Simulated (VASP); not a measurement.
# A VASP study of NbB2 (PBEsol): structure first, properties next

Aim: relax NbB2 with PBEsol, compute its properties on that cell and hold them against experiment. The steps: relaxing cell and atoms (PBEsol), single point with fields (PBEsol), bands along the symmetry lines (PBEsol), total and projected DOS (PBEsol), zone-centre phonons (PBEsol) and core-level energies (PBEsol). The start is a cell from a database of measured crystal structures.

Program: VASP 6.6.1. Level of theory: PBEsol; plane waves and PAW (Nb_sv, B). Results are calculated unless marked as measured.

The experiments to compare with:

For NbB2, AlB2-type hexagonal (earlier experiment), “High critical field superconductivity at ambient pressure in MoB2 stabilized in the P6/mmm structure via Nb substitution” (2023, arxiv:2212.14869) quotes earlier work: lattice constant a 3.1024 Å [literature value quoted from ref. 28]; lattice constant c 3.3196 Å [literature value quoted from ref. 28].

## (1) Set-up

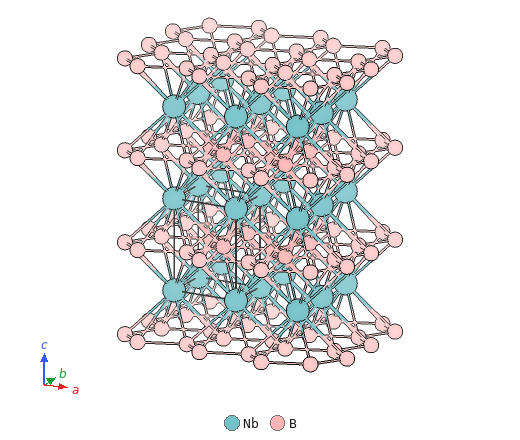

Start, viewed slightly off an axis; niobium teal, boron pink. 2×2×2 cells are drawn. Some periodic images of atoms are drawn too.

Coordinates:

```xyz
3
Lattice="3.1100 0.0000 0.0000 -1.5550 2.6933 0.0000 0.0000 0.0000 3.2700" Properties=species:S:1:pos:R:3 pbc="T T T"
Nb    0.0000    0.0000    0.0000
B     0.0000    1.7956    1.6350
B     1.5550    0.8978    1.6350
```

## (2) Relaxing cell and atoms (PBEsol)

The start need not lie at this functional's minimum. ISIF = 3 frees volume, shape and positions, and EDIFFG sets the threshold on forces and stress at which the search stops. PBEsol restores the gradient expansion of exchange and is tuned for the cells of solids.

The input, INCAR:

```
SYSTEM = NbB2
PREC = Accurate
ENCUT = 420
EDIFF = 1E-06
NELM = 100
ISMEAR = 0
SIGMA = 0.05
LREAL = .FALSE.
ALGO = Normal
GGA = PS
NBANDS = 15
LASPH = .TRUE.
LORBIT = 11
LWAVE = .FALSE.
LCHARG = .FALSE.
KPAR = 2
IBRION = 2
NSW = 60
ISIF = 3
EDIFFG = -0.01
```

The input, POSCAR:

```
NbB2
1.0
    3.1100000000      0.0000000000      0.0000000000
   -1.5550000000      2.6933390058      0.0000000000
    0.0000000000      0.0000000000      3.2700000000
Nb B
1 2
Direct
    0.0000000000      0.0000000000      0.0000000000
    0.3333333333      0.6666666667      0.5000000000
    0.6666666667      0.3333333333      0.5000000000
```

The input, KPOINTS:

```
Automatic mesh
0
Gamma
8 8 7
0 0 0
```

PAW data sets: Nb_sv and B (PBE family, release 64).

Run with:

```sh
$ mpirun -np 2 vasp_std
```

The program printed:

```text
[banner, memory and clock lines left out]
running    2 mpi-ranks, on    1 nodes
 distrk:  each k-point on    1 cores,    2 groups
 distr:  one band on    1 cores,    1 groups

 POSCAR found type information on POSCAR NbB
 POSCAR found :  2 types and       3 ions
|                                                                             |
|               ----> ADVICE to this user running VASP <----                  |
|                                                                             |
|     You enforced a specific xc type in the INCAR file but a different       |
|     [... a line on the potential file left out ...]
|     I HOPE YOU KNOW WHAT YOU ARE DOING!                                     |
|                                                                             |

 LDA part: xc-table for (Slater+PW92), standard interpolation
 POSCAR, INCAR and KPOINTS ok, starting setup
 FFT: planning ... GRIDC
 FFT: planning ... GRID_SOFT
 FFT: planning ... GRID
 WAVECAR not read
 entering main loop
       N       E                     dE             d eps       ncg     rms          rms(c)
DAV:   1     0.110353344781E+03    0.11035E+03   -0.89616E+03  1208   0.106E+03
DAV:   2    -0.256424593934E+02   -0.13600E+03   -0.13261E+03  1494   0.367E+02
DAV:   3    -0.304043464700E+02   -0.47619E+01   -0.47217E+01  1866   0.578E+01
DAV:   4    -0.305757963849E+02   -0.17145E+00   -0.17132E+00  1583   0.104E+01
DAV:   5    -0.305795687140E+02   -0.37723E-02   -0.37717E-02  1868   0.135E+00    0.122E+01
DAV:   6    -0.273754946369E+02    0.32041E+01   -0.12048E+01  1877   0.266E+01    0.309E+00
DAV:   7    -0.273979625447E+02   -0.22468E-01   -0.47802E-01  1526   0.563E+00    0.201E+00
DAV:   8    -0.273959802530E+02    0.19823E-02   -0.52182E-02  2016   0.201E+00    0.338E-01
DAV:   9    -0.273955012307E+02    0.47902E-03   -0.73221E-03  1861   0.724E-01    0.135E-01
DAV:  10    -0.273953134358E+02    0.18779E-03   -0.91156E-04  1684   0.289E-01    0.394E-02
DAV:  11    -0.273953162585E+02   -0.28227E-05   -0.50638E-05  1692   0.800E-02    0.197E-02
DAV:  12    -0.273953101660E+02    0.60925E-05   -0.21493E-05  1831   0.370E-02    0.218E-03
DAV:  13    -0.273953102482E+02   -0.82215E-07   -0.11501E-06   966   0.102E-02
   1 F= -.27395310E+02 E0= -.27394155E+02  d E =-.273953E+02
 curvature:   0.00 expect dE= 0.000E+00 dE for cont linesearch  0.000E+00
 trial: gam= 0.00000 g(F)=  0.382E-49 g(S)=  0.125E-01 ort = 0.000E+00 (trialstep = 0.100E+01)
 search vector abs. value=  0.125E-01
 bond charge predicted
       N       E                     dE             d eps       ncg     rms          rms(c)
DAV:   1    -0.274352999455E+02   -0.39990E-01   -0.14698E+00  1466   0.142E+01    0.135E+00
DAV:   2    -0.274056440629E+02    0.29656E-01   -0.12339E-01  1673   0.393E+00    0.521E-01
DAV:   3    -0.273994296967E+02    0.62144E-02   -0.14919E-02  1886   0.105E+00    0.215E-01
DAV:   4    -0.273992380157E+02    0.19168E-03   -0.36139E-03  2111   0.432E-01    0.146E-01
DAV:   5    -0.273994197585E+02   -0.18174E-03   -0.16444E-04  1654   0.101E-01    0.753E-02
DAV:   6    -0.273995246291E+02   -0.10487E-03   -0.27605E-04  2121   0.976E-02    0.209E-02
DAV:   7    -0.273995257346E+02   -0.11055E-05   -0.66730E-06  1305   0.275E-02    0.493E-03
DAV:   8    -0.273995256598E+02    0.74766E-07   -0.31373E-07   978   0.655E-03
   2 F= -.27399526E+02 E0= -.27398321E+02  d E =-.421541E-02
[...]
3 F= -.27400147E+02 E0= -.27399084E+02  d E =-.483708E-02
[...]
4 F= -.27401347E+02 E0= -.27400000E+02  d E =-.119967E-02
 trial-energy change:   -0.001200  1 .order   -0.001364   -0.004014    0.001285
 step:   0.6838(harm=  0.7195)  dis= 0.00000  next Energy=   -27.401531 (dE=-0.138E-02)
 bond charge predicted
       N       E                     dE             d eps       ncg     rms          rms(c)
DAV:   1    -0.274024524618E+02   -0.11046E-02   -0.46237E-02  1459   0.241E+00    0.238E-01
DAV:   2    -0.274016973406E+02    0.75512E-03   -0.34822E-03  1571   0.619E-01    0.920E-02
DAV:   3    -0.274015263239E+02    0.17102E-03   -0.31735E-04  1948   0.150E-01    0.299E-02
DAV:   4    -0.274015147204E+02    0.11603E-04   -0.10128E-04  2180   0.784E-02    0.197E-02
DAV:   5    -0.274015229799E+02   -0.82594E-05   -0.55423E-06  1697   0.221E-02    0.417E-03
DAV:   6    -0.274015242226E+02   -0.12427E-05   -0.47559E-06  1884   0.126E-02    0.207E-03
DAV:   7    -0.274015243360E+02   -0.11342E-06   -0.12635E-07   705   0.368E-03
   5 F= -.27401524E+02 E0= -.27400211E+02  d E =-.137700E-02
 curvature:  -0.48 expect dE=-0.637E-06 dE for cont linesearch -0.517E-07
 trial: gam= 0.00516 g(F)=  0.427E-49 g(S)=  0.132E-05 ort = 0.249E-04 (trialstep = 0.897E+00)
 search vector abs. value=  0.173E-05
 reached required accuracy - stopping structural energy minimisation
```

Run time: 60 s. Hardware: 2 MPI ranks of AMD EPYC 7R43, shared host; peak memory 0.2 GiB.

The logs omit lines about the potential files and the build; timing stands in the text.

OUTCAR, selected parts (step 2):

```text
ion  position               nearest neighbor table
   1  0.000  0.000  0.000-   2 2.43   3 2.43   2 2.43   3 2.43   3 2.43   3 2.43   2 2.43   2 2.43
                             3 2.43   3 2.43   2 2.43   2 2.43
   2  0.333  0.667  0.500-   3 1.80   3 1.80   3 1.80   1 2.43   1 2.43   1 2.43   1 2.43   1 2.43
                             1 2.43
   3  0.667  0.333  0.500-   2 1.80   2 1.80   2 1.80   1 2.43   1 2.43   1 2.43   1 2.43   1 2.43
                             1 2.43

  LATTYP: Found a hexagonal cell.
 ALAT       =     3.1100000000
 C/A-ratio  =     1.0514469453

 Subroutine GETGRP returns: Found 24 space group operations
 (whereof 24 operations were pure point group operations)

The static configuration has the point symmetry D_6h.

 Found     40 irreducible k-points:

   k-points           NKPTS =     40   k-points in BZ     NKDIM =     40   number of bands    NBANDS=     15

   dimension x,y,z NGX =    24 NGY =   24 NGZ =   24
   dimension x,y,z NGXF=    48 NGYF=   48 NGZF=   48

   ENCUT  =  420.0 eV  30.87 Ry    5.56 a.u.   5.20  5.20  5.46*2*pi/ulx,y,z

   NELECT =      19.0000    total number of electrons

 k-points in reciprocal lattice and weights: Automatic mesh
   0.00000000  0.00000000  0.00000000       0.002
   0.12500000 -0.00000000  0.00000000       0.013
   0.25000000 -0.00000000  0.00000000       0.013
   0.37500000 -0.00000000  0.00000000       0.013
   0.50000000 -0.00000000  0.00000000       0.007
   0.12500000  0.12500000  0.00000000       0.013
   0.25000000  0.12500000  0.00000000       0.027
   0.37500000  0.12500000  0.00000000       0.027
   0.25000000  0.25000000  0.00000000       0.013
[...]
0.25000000  0.25000000  0.42857143       0.027
   0.37500000  0.25000000  0.42857143       0.027

 average (electrostatic) potential at core
       1 -76.5039       2 -20.7797       3 -20.7797

 E-fermi :  12.6560

 k-point     1 :       0.0000    0.0000    0.0000
  band No.  band energies     occupation
    ...
      5      -1.7213      2.00000
      6       8.2693      2.00000
      7       8.2833      2.00000
      8       8.2833      2.00000
      9       9.4641      2.00000
     10      13.9149      0.00000
     11      13.9149      0.00000
     12      15.8170      0.00000
     13      15.8170      0.00000
     14      16.9572      0.00000
    ...

 k-point     2 :       0.1250   -0.0000    0.0000
  band No.  band energies     occupation
    ...
      5      -1.3999      2.00000
      6       7.5244      2.00000
      7       8.3711      2.00000
      8       8.5020      2.00000
      9       8.9732      2.00000
     10      13.7579      0.00000
     11      14.4094      0.00000
     12      14.6223      0.00000
     13      14.8194      0.00000
     14      18.0392      0.00000
    ...

 k-point     3 :       0.2500   -0.0000    0.0000
  band No.  band energies     occupation
    ...
      5      -0.5079      2.00000
      6       5.9433      2.00000
      7       8.1488      2.00000
      8       8.4726      2.00000
      9       8.7441      2.00000
     10      13.4073      0.00000
     11      13.5504      0.00000
     12      14.4207      0.00000
     13      15.3143      0.00000
     14      18.6728      0.00000
    ...

  Total       -0.0063010     -0.0063010      0.0015442      0.0000000     -0.0000000      0.0000000
  in kB       -0.3700699     -0.3700699      0.0906921      0.0000000     -0.0000000      0.0000000
  external PRESSURE =      -0.2164825 kB  Pullay stress =       0.0000000 kB

  energy-cutoff  :      420.00
  volume of cell :       27.28
      direct lattice vectors                 reciprocal lattice vectors
     3.086940924 -0.000000000  0.000000000     0.323945299  0.187029905  0.000000000
    -1.543470462  2.673369260  0.000000000     0.000000000  0.374059811  0.000000000
    -0.000000000 -0.000000000  3.305603446    -0.000000000 -0.000000000  0.302516626

 POSITION                                       TOTAL-FORCE (eV/Angst)
 -----------------------------------------------------------------------------------
      1.54347      2.67337      0.00000         0.000000      0.000000     -0.000000
     -0.00000      1.78225      1.65280         0.000000     -0.000000      0.000000
      1.54347      0.89112      1.65280        -0.000000      0.000000     -0.000000
 -----------------------------------------------------------------------------------
    total drift:                                0.000000     -0.000000     -0.000000

  FREE ENERGIE OF THE ION-ELECTRON SYSTEM (eV)
  ---------------------------------------------------
  free  energy   TOTEN  =       -27.4015243360 eV

  energy  without entropy=      -27.3988984336  energy(sigma->0) =      -27.40021138

 reached required accuracy - stopping structural energy minimisation

 total charge
# of ion       s       p       d       tot
------------------------------------------
    1        2.152   6.058   2.582  10.792
    2        0.667   1.306   0.000   1.973
    3        0.667   1.306   0.000   1.973
--------------------------------------------------
tot          3.485   8.670   2.582  14.738

[... 3 further parts left out ...]
```

CONTCAR:

```
NbB2
   1.00000000000000
     3.0869409238595136   -0.0000000000000000    0.0000000000000000
    -1.5434704619297568    2.6733692600738621    0.0000000000000000
    -0.0000000000000000   -0.0000000000000000    3.3056034464410748
  Nb              B
     1     2
Direct
     1.0000000000000000    1.0000000000000000    0.0000000000000000
     0.3333333332999970    0.6666666667000030    0.5000000000000000
     0.6666666667000030    0.3333333332999970    0.5000000000000000
```

This run has no spin polarisation. Its electron count is odd, so without a moment it is a metal by construction. The k-mesh is coarse for a metal. The PAW data sets were made with PBE, which is usual practice but a small mismatch for other functionals. The run keeps the 24 symmetry operations of its start, so it cannot find a distortion of lower symmetry.

The steps of the relaxation:

```
step  energy less that of the first step (eV)  largest force (eV/Å)  pressure (GPa)  volume (Å³)
   1                                   0.0000                0.0000           -1.53        27.39
   2                                  -0.0042                0.0000            2.60        27.04
   3                                  -0.0048                0.0000            1.55        27.13
   4                                  -0.0060                0.0000           -0.60        27.34
   5                                  -0.0062                0.0000           -0.02        27.28
```

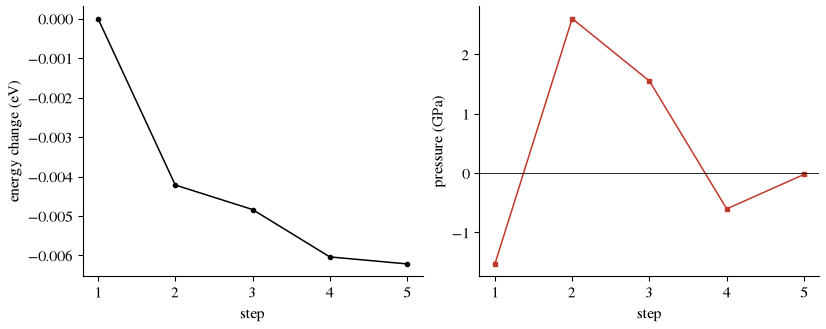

Energy and pressure along the relaxation.

```
conventional cell, symmetrised  before  after  change
                         a (Å)   3.110  3.087  -0.7 %
                         b (Å)   3.110  3.087  -0.7 %
                         c (Å)   3.270  3.306  +1.1 %
              volume (Å³/atom)    9.13   9.09  -0.4 %
```

Final coordinates:

```
Nb B
1.0
     3.08694    0.00000    0.00000
    -1.54347    2.67337    0.00000
     0.00000    0.00000    3.30560
Nb B
1 2
Direct
  0.00000 0.00000 0.00000
  0.33333 0.66667 0.50000
  0.66667 0.33333 0.50000
```

Numbers from this step:

* electrons: 19
* bands: 15
* irreducible k-points: 40
* symmetry operations: 24
* free energy (TOTEN): -27.40 eV
* energy at zero smearing: -27.40 eV
* Fermi energy: 12.66 eV
* pressure: -0.02165 GPa
* metallic: yes
* SCF cycles over all ionic steps: 42

It ends with forces that vanish by symmetry and a pressure of -0.02 GPa. The volume lies -0.4 % from that of the database's start, which holds the thermal and zero-point expansion of its experiment.

(Continued in part 2 of 4.)

[Lines on the potential files, build, host, timing and source positions are cut from VASP's logs without a mark.]

[Logs are printed without paths, hosts, clocks, repeated set-up lines and the standing remarks that a program may print on its own settings, such as how far it seeks lower states.]

[Hosts, paths, dates, database ids (printed as entryN), source tags and the programs' standing remarks are cut or masked in the printed files.]

[A measured line is paired with the nearest computed mode of its activity, which favours agreement.]

[In band tables of VASP the shares of atoms and orbitals are scaled to a sum of 1 inside the atoms' spheres.]
